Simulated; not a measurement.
## Single-point calculation, with input and output: Hf$_{2}$AgSi$_{2}$O$_{8}$ (charge +1)

The run: single-point calculation of Hf$_{2}$AgSi$_{2}$O$_{8}$ (defect cell, 13 atoms in the cell, total charge +1). Method and program: DFT PBEsol, scalar-relativistic, plane waves, PAW, PAW set soft_1, no spin polarisation.

The structure derives from an entry of the Crystallography Open Database. Figures and captions count atoms from 1; the log counts them from 0 in places.

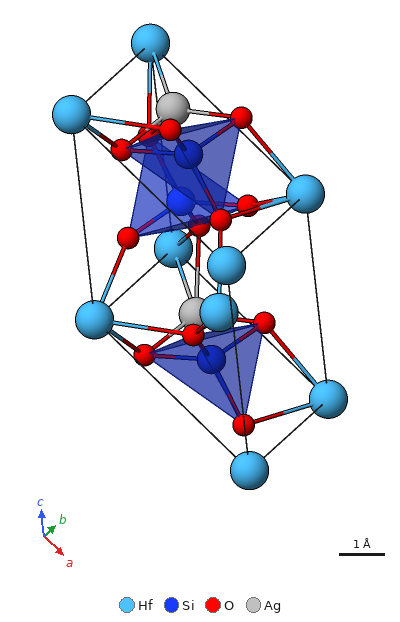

*The structure (polyhedral view of the cell of the calculation, seen slightly off an axis; polyhedra are completed across the faces of the cell).*

Summary:

```tsv
quantity	value
outcome	converged
electrons treated	126
free energy	−44470.6717 eV
Fermi energy	15.519 eV
gap on the k-point mesh	2.84 eV
pressure	49.61 GPa
largest force (length of the vector)	18.875 eV/Å
hardware	4 threads of Arm Neoverse N1, 98 GiB of memory available, shared host
wall time	24 s (CPU time 88 s)
peak memory	0.62 GiB
```

The program warns: the PAW datasets were made with another functional. Spin–orbit coupling is left out, which matters for Hf.

Input:
```yaml
crystal:
  lattice:
    - [-3.2915036035, 3.2915036035, 2.9835443046]
    - [3.2915036035, -3.2915036035, 2.9835443046]
    - [3.2915036035, 3.2915036035, -2.9835443046]
  atoms:
    - { symbol: Hf, position: [0.75, 0.25, 0.5] }
    - { symbol: Hf, position: [0.0, 0.0, 0.0] }
    - { symbol: Si, position: [0.25, 0.75, 0.5] }
    - { symbol: Si, position: [0.5, 0.5, 0.0] }
    - { symbol: O, position: [0.1333129343, 0.3180978679, 0.8152150664] }
    - { symbol: O, position: [0.0680978679, 0.7528828015, 0.6847849336] }
    - { symbol: O, position: [0.5028828015, 0.3180978679, 0.1847849336] }
    - { symbol: O, position: [0.0680978679, 0.3833129343, 0.3152150664] }
    - { symbol: O, position: [0.6166870657, 0.9319021321, 0.6847849336] }
    - { symbol: O, position: [0.6819021321, 0.8666870657, 0.1847849336] }
    - { symbol: O, position: [0.2471171985, 0.9319021321, 0.3152150664] }
    - { symbol: O, position: [0.6819021321, 0.4971171985, 0.8152150664] }
    - { symbol: Ag, position: [0.2962417038, 0.7037582962, 0.0] }
total_charge: 1
basis:
  ecutwfc: 420
kpoints:
  mp_grid: { grid: [4, 4, 4] }
hamiltonian:
  xc: pbesol
  pseudopotentials: { kind: paw, paw: { folder: soft_1 } }
scf:
  occupations: { method: gaussian, width: 0.05 }
output:
  forces: true
  stress: true
  eigenvalues: true
  write_density: true
  write_potential: true
  elf: true
  volumetric_format: npy
```

Launch command:
```bash
dft run input.yaml --threads 4 --pin off --max-ram 8192MiB --backend cpu --events-out ev --progress --plain --runs-dir out
```

Output:
```
Warning: [file] the record states the generating functional pbe (its physics header spells it `PBE`), which answers neither for hamiltonian.xc's functional nor for the pbesol family's — results may be inconsistent (PPs are generated against a specific XC)
Warning: [file] the record states the generating functional pbe (its physics header spells it `PBE`), which answers neither for hamiltonian.xc's functional nor for the pbesol family's — results may be inconsistent (PPs are generated against a specific XC)
Warning: [file] the record states the generating functional pbe (its physics header spells it `PBE`), which answers neither for hamiltonian.xc's functional nor for the pbesol family's — results may be inconsistent (PPs are generated against a specific XC)
Warning: [file] the record states the generating functional pbe (its physics header spells it `PBE`), which answers neither for hamiltonian.xc's functional nor for the pbesol family's — results may be inconsistent (PPs are generated against a specific XC)
Engine: dft, aarch64-unknown-linux-gnu
Pseudopotentials: kind: paw
Pseudopotential: Hf, paw, valence charge 26, recommended cutoff 420 eV (normal), [file]
Pseudopotential: Si, paw, valence charge 4, recommended cutoff 420 eV (normal), [file]
Pseudopotential: O, paw, valence charge 6, recommended cutoff 420 eV (normal), [file]
Pseudopotential: Ag, paw, valence charge 19, recommended cutoff 420 eV (normal), [file]
Functional definition: PBEsol
  exchange = pbesol_x
  correlation = pbesol_c
Crystal: 13 atoms, lattice volume = 129.295 Å³
Basis set: ecut = 420 eV, 2529 PW (Γ), exchange–correlation on 80×80×80 points (8 copies of the dense FFT grid, shifted against one another)
Bands: 76, of which v1, the nominal top of the filled ones, is band 63 counted from 1 (62 counted from 0)
Symmetry: 2 space group operations
Space group: C2 (ITA 5), of the structure as read, at distance tolerance 5.1e-5 Å
k-points: 24 of 64 (time reversal used)
Non-local potential: Hf, projectors of the file, l = 0: 3, l = 1: 2, l = 2: 2, l = 3: 3
Non-local potential: Si, projectors of the file, l = 0: 2, l = 1: 2, l = 2: 1
Non-local potential: O, projectors of the file, l = 0: 2, l = 1: 2, l = 2: 1
Non-local potential: Ag, projectors of the file, l = 0: 3, l = 1: 2, l = 2: 2, l = 3: 1
PAW form: soft (Blöchl's): semilocal exchange-correlation on the pseudo side does not see the compensation charge
PAW frozen core: Hf, regenerated for the run's functional, and the local potential with it (the file was generated under x = pbe(κ = 0.804, μ = 0.2195149727645171), c = pbe(β = 0.06672455060314922))
PAW frozen core: Si, regenerated for the run's functional, and the local potential with it (the file was generated under x = pbe(κ = 0.804, μ = 0.2195149727645171), c = pbe(β = 0.06672455060314922))
PAW frozen core: O, regenerated for the run's functional, and the local potential with it (the file was generated under x = pbe(κ = 0.804, μ = 0.2195149727645171), c = pbe(β = 0.06672455060314922))
PAW frozen core: Ag, regenerated for the run's functional, and the local potential with it (the file was generated under x = pbe(κ = 0.804, μ = 0.2195149727645171), c = pbe(β = 0.06672455060314922))
PAW one-centre angular grid: Hf, 590 points (default); XC on 64 Gauss nodes
PAW one-centre angular grid: Si, 110 points (default); XC on 64 Gauss nodes
PAW one-centre angular grid: O, 110 points (default); XC on 64 Gauss nodes
PAW one-centre angular grid: Ag, 590 points (default); XC on 64 Gauss nodes
Initial density: superposition of atomic densities (chi_scale 0.1, normalization cell, long waves kept (reshape's long-wave potential 0.03 eV rms))
Initial wavefunctions: pseudopotential atomic-orbital guess
Functional: x = pbesol(κ = 0.804, μ = 0.12345679012345678), c = pbesol(β = 0.046)
SCF iter   1: F=—  HF=-44483.184713 eV  |F-HF|=—  |Δ(HF+E_count)|=         —  Δρ=1.40e-1  dr2=3.85e1  ethr=3.10e-3  ⟨swp⟩=6.0  Hψ=7045  notcnv=0
preconditioner: auto → Resta (q_TF=auto, 2.717 Å⁻¹)  ε∞=5.3  [insulator: Δε(μ)=1.465 eV  Ē_g=15.938 eV  σ=0.050 eV  W_gap=1.00  n_scr=46 (ndim 8)  ℏωp=33.0 eV  f_vac=0.000  D(μ)=0.00/eV (n_scr^D=0)  ε∞_Penn≈5.3]
SCF iter   2: F=—  HF=-44474.209407 eV  |F-HF|=—  |Δ(HF+E_count)|=    8.98e0  Δρ=6.44e-2  dr2=9.88e0  ethr=3.10e-3  ⟨swp⟩=3.0  Hψ=3910  notcnv=0  defer=157
SCF iter   3: F=—  HF=-44471.357970 eV  |F-HF|=—  |Δ(HF+E_count)|=    2.85e0  Δρ=2.29e-2  dr2=1.27e0  ethr=3.10e-3  ⟨swp⟩=3.4  Hψ=3518  notcnv=0  defer=156
SCF iter   4: F=—  HF=-44470.666667 eV  |F-HF|=—  |Δ(HF+E_count)|=   6.91e-1  Δρ=1.43e-2  dr2=2.60e-1  ethr=1.01e-3  ⟨swp⟩=3.3  Hψ=3959  notcnv=0  defer=132
SCF iter   5: F=—  HF=-44470.676456 eV  |F-HF|=—  |Δ(HF+E_count)|=   9.79e-3  Δρ=5.20e-3  dr2=2.61e-2  ethr=2.06e-4  ⟨swp⟩=3.4  Hψ=3550  notcnv=0  defer=132
SCF iter   6: F=—  HF=-44470.670650 eV  |F-HF|=—  |Δ(HF+E_count)|=   5.81e-3  Δρ=1.16e-3  dr2=2.41e-3  ethr=2.07e-5  ⟨swp⟩=2.0  Hψ=3237  notcnv=0  defer=132
SCF iter   7: F=—  HF=-44470.671574 eV  |F-HF|=—  |Δ(HF+E_count)|=   9.24e-4  Δρ=4.86e-4  dr2=4.79e-4  ethr=1.92e-6  ⟨swp⟩=2.0  Hψ=3180  notcnv=0  defer=132
SCF iter   8: F=—  HF=-44470.671786 eV  |F-HF|=—  |Δ(HF+E_count)|=   2.12e-4  Δρ=2.32e-4  dr2=5.66e-5  ethr=3.80e-7  ⟨swp⟩=2.0  Hψ=3156  notcnv=0  defer=132
SCF iter   9: F=—  HF=-44470.671714 eV  |F-HF|=—  |Δ(HF+E_count)|=   7.22e-5  Δρ=7.66e-5  dr2=6.21e-6  ethr=4.50e-8  ⟨swp⟩=2.4  Hψ=3329  notcnv=0  defer=132
SCF iter  10: F=—  HF=-44470.671710 eV  |F-HF|=—  |Δ(HF+E_count)|=   3.92e-6  Δρ=3.16e-5  dr2=1.32e-6  ethr=4.93e-9  ⟨swp⟩=2.0  Hψ=3180  notcnv=0  defer=132
SCF iter  11: F=—  HF=-44470.671711 eV  |F-HF|=—  |Δ(HF+E_count)|=   8.64e-7  Δρ=1.50e-5  dr2=3.44e-7  ethr=1.05e-9  ⟨swp⟩=2.0  Hψ=3180  notcnv=0  defer=132
SCF iter  12: F=-44470.671711 eV  HF=-44470.671711 eV  |F-HF|=6.74e-8  |Δ(HF+E_count)|=   1.94e-7  Δρ=5.28e-6  dr2=3.44e-8  ethr=7.94e-11  ⟨swp⟩=18.2  Hψ=15769  notcnv=0
SCF 1 converged in 12 iterations: F = -44470.671711 eV  dr2 = 3.44e-8
  greatest PAW one-centre occupation: 1.001 electrons in one spin orbital (limit 2), on the Ag atom at site 12 (counted from 0), in its partial waves of l = 0
```

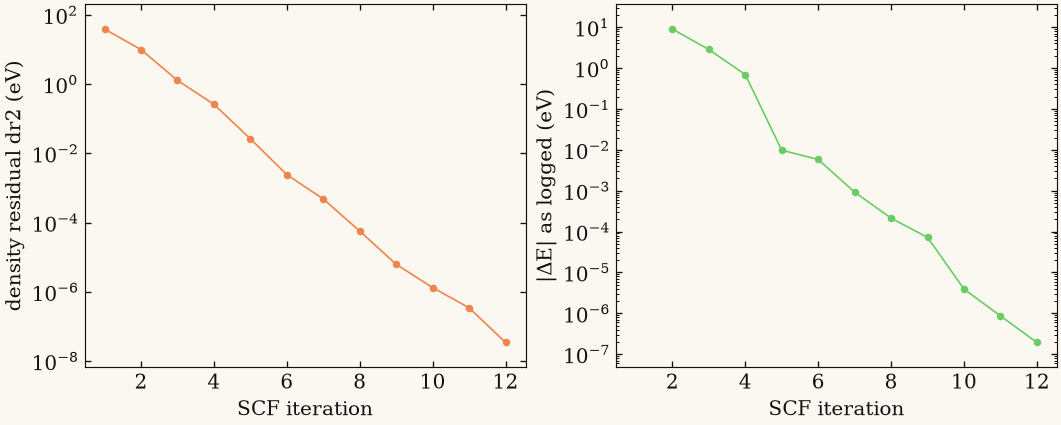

*Convergence of the self-consistent field: density residual dr2 and size of the energy change against the SCF iteration.*

The residual falls at every step.

```
SCF converged after 12 iterations
Free energy (F): -44470.671711 eV
Harris-Foulkes:  -44470.671711 eV  (|F-HF|=6.74e-8)
Internal energy: -44470.671711 eV  (E = F + TS)
E sigma→0 (E₀):  -44470.671711 eV
Fermi energy:    15.519317 eV
--- Per-component energies (eV) ---
  E_band       = -327.575409
  E_kinetic    = 2746.321968
  E_local      = -20509.687487  (includes V_loc(G=0)·N_el)
  E_nonlocal   = 649.821069
  E_hartree    = 9655.526424
  E_xc         = -1367.707982
  E_vxc        = -1536.126387  (∫ρ·V_xc dr)
  E_paw        = -21304.176078  (= ΣΔE_a)
  E_vpaw       = -988.950950  (= ΣTr[D̂ρ^β])
  E_aug_tail   = 0.006938  (compensation charges beyond the density's cutoff)
  E_ewald      = -14343.946841
  E_core_change = 3.170277  (= ΣΔE_core)
  E_smearing   = -0.000000  (= −TS)
  E_closure    = 0.000000  (closes the sum)
  E_deformation_potential = 21.777622  (in the stress; not in F)
  Σ components = -44470.671711   (vs F -44470.671711, Δ=0.00e0)
--- Forces (eV/Å), atoms counted from 1 ---
  atom   1  Hf     0.32977940    -0.32977940    -0.00000000
  atom   2  Hf     1.43202626    -1.43202626    -0.00000000
  atom   3  Si    -0.53601225     0.53601225     0.00000000
  atom   4  Si    -8.59910813     8.59910813    -0.00000000
  atom   5  O    -10.43356650     0.05939240    -9.33642204
  atom   6  O      0.13506260    -3.68010828     0.95211815
  atom   7  O      0.11011536    -0.29739511     0.04840945
  atom   8  O      0.21132980    -0.08546708    -0.05563456
  atom   9  O      0.08546708    -0.21132980     0.05563456
  atom  10  O     -0.05939240    10.43356650     9.33642204
  atom  11  O      3.68010828    -0.13506260    -0.95211815
  atom  12  O      0.29739511    -0.11011536    -0.04840945
  atom  13  Ag    13.34684676   -13.34684676     0.00000000
  max |Σ_I F_I| component: 5.14e-5 eV/Å
--- Stress (GPa, compression-positive) ---
       54.201882     -13.399699      13.430468
      -13.399699      54.201882      13.430468
       13.430469      13.430469      40.414014
  P = ⅓ Tr σ = 49.6059 GPa (496.059 kbar)
--- Band table (eV; the first three rows and the last of 24) ---
  k-point 0: bands = ["-78.5340", "-48.0640", "-48.0187", "-42.6754", "-42.1885", "-41.8701", "-17.0368", "-16.9321", "-16.8003", "-16.7631", "-16.7040", "-16.6709", "-7.8771", "-6.7475", "-6.7151", "-5.8421", "-4.9402", "-4.6917", "-4.6184", "-4.5007", "2.0439", "2.0550", "2.0586", "2.0742", "2.0909", "2.1117", "2.1129", "2.1168", "2.1231", "2.1322", "2.1343", "2.1393", "2.1456", "2.1486", "3.2634", "4.4470", "5.2103", "5.2686", "5.6049", "6.4657", "6.7040", "6.9761", "7.0026", "7.1447", "7.5556", "8.0414", "8.4016", "8.6344", "8.9606", "9.1860", "9.6379", "9.7657", "10.4548", "10.5263", "10.9669", "11.2163", "11.4038", "11.4939", "11.6418", "11.7443", "12.4358", "12.7464", "14.1000", "16.9386", "17.7906", "18.1883", "18.2968", "18.5075", "19.2408", "19.2830", "19.4535", "19.5553", "20.1450", "21.1058", "21.4888", "21.5493"]
  k-point 1: bands = ["-78.5340", "-48.0640", "-48.0189", "-42.6754", "-42.1879", "-41.8701", "-17.0471", "-16.9160", "-16.8157", "-16.7623", "-16.7084", "-16.6724", "-7.6893", "-6.7571", "-6.7156", "-5.8517", "-5.0024", "-4.8302", "-4.6576", "-4.5758", "2.0414", "2.0545", "2.0576", "2.0749", "2.0839", "2.1015", "2.1067", "2.1161", "2.1181", "2.1282", "2.1346", "2.1383", "2.1463", "2.1510", "3.5671", "4.6200", "5.3852", "5.4366", "5.7507", "6.5379", "6.6960", "6.9240", "7.1568", "7.4310", "7.7306", "7.7529", "8.3163", "8.4456", "8.7032", "9.2262", "9.4717", "9.9016", "10.3000", "10.4203", "10.9077", "10.9919", "11.0737", "11.2287", "11.6037", "11.6591", "12.1364", "12.6591", "13.8473", "17.4349", "17.6697", "18.0593", "18.2932", "18.7587", "19.1282", "19.2097", "19.6631", "19.8051", "20.9402", "21.2066", "21.5180", "21.8003"]
  k-point 2: bands = ["-78.5340", "-48.0640", "-48.0192", "-42.6754", "-42.1873", "-41.8701", "-17.0569", "-16.8883", "-16.8492", "-16.7385", "-16.7339", "-16.6699", "-7.4301", "-6.8501", "-6.6955", "-5.8711", "-5.0761", "-4.9583", "-4.6843", "-4.6570", "2.0348", "2.0548", "2.0583", "2.0734", "2.0793", "2.0885", "2.1033", "2.1126", "2.1134", "2.1346", "2.1351", "2.1374", "2.1456", "2.1513", "3.9547", "4.6397", "5.6003", "5.8993", "5.9314", "6.5232", "6.6657", "7.1076", "7.1440", "7.2972", "7.5498", "7.5744", "8.2687", "8.4517", "8.9024", "9.3248", "9.5402", "9.7627", "10.0318", "10.0702", "10.5766", "10.8038", "10.8789", "11.2860", "11.4047", "11.5213", "11.9481", "12.5830", "13.5943", "17.4954", "17.7942", "18.3575", "18.4263", "18.6528", "18.7497", "19.4926", "19.7330", "20.5519", "20.8197", "21.3520", "21.5626", "22.3792"]
  k-point 23: bands = ["-78.5340", "-48.0640", "-48.0192", "-42.6753", "-42.1873", "-41.8701", "-17.0845", "-16.8658", "-16.8634", "-16.7601", "-16.7294", "-16.6325", "-7.4554", "-6.9469", "-6.7382", "-5.9863", "-4.9238", "-4.7610", "-4.6340", "-4.5777", "2.0442", "2.0531", "2.0583", "2.0764", "2.0849", "2.1013", "2.1067", "2.1157", "2.1221", "2.1274", "2.1319", "2.1436", "2.1450", "2.1472", "3.4065", "4.2518", "5.5228", "5.7525", "6.1554", "6.4856", "6.6321", "6.8661", "7.1696", "7.2429", "7.4665", "8.0957", "8.2799", "9.0735", "9.0978", "9.2988", "9.6811", "9.7782", "9.9374", "10.5198", "10.6691", "10.7600", "10.8193", "10.9699", "10.9960", "12.0622", "12.1357", "12.4163", "13.1556", "18.1022", "18.3993", "18.4873", "18.6346", "18.7745", "18.9942", "19.3645", "19.5970", "20.2741", "20.3128", "21.2268", "21.3563", "21.9544"]
```

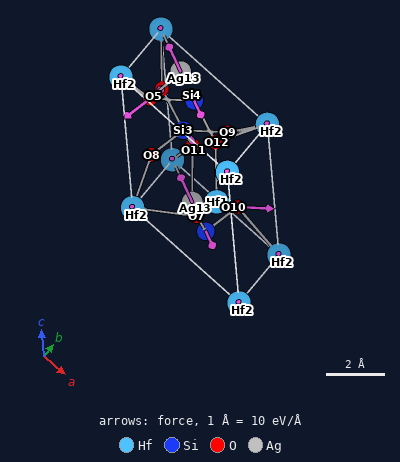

*Forces on the atoms as pink arrows (ball-and-stick view of the cell of the calculation, seen slightly off an axis; atoms are numbered from 1 in the order of the input); the smallest are left out.*

The largest act on Ag13 (18.88 eV/Å); O5, O10 (14.00 eV/Å); Si4 (12.16 eV/Å). The geometry is not a stationary point of this energy.

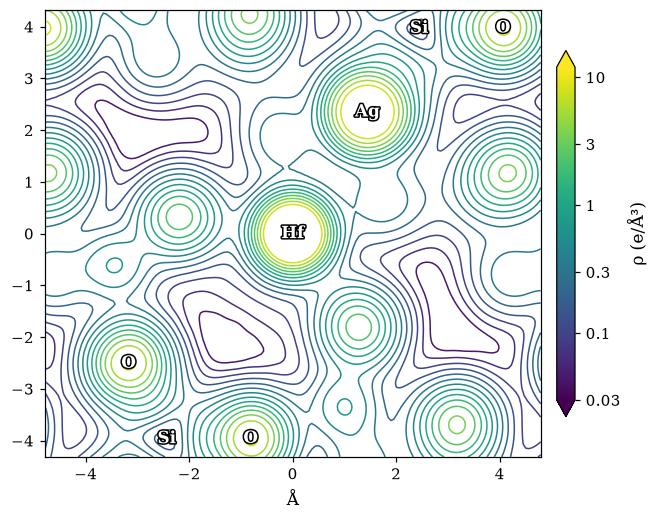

*Valence electron density on the (111) plane of the calculation cell.*

The section cuts through Hf, Si, O and Ag sites. Si–O (1.63 Å): ρ is about 1.2 e/Å³ halfway. Hf–Ag (2.76 Å): the density is about 0.24 e/Å³ at the midpoint. Away from the nuclei the density in this plane falls to 0.03 e/Å³ at its lowest. Core electrons are frozen (PAW), so the fields are smoothed inside the atomic spheres.
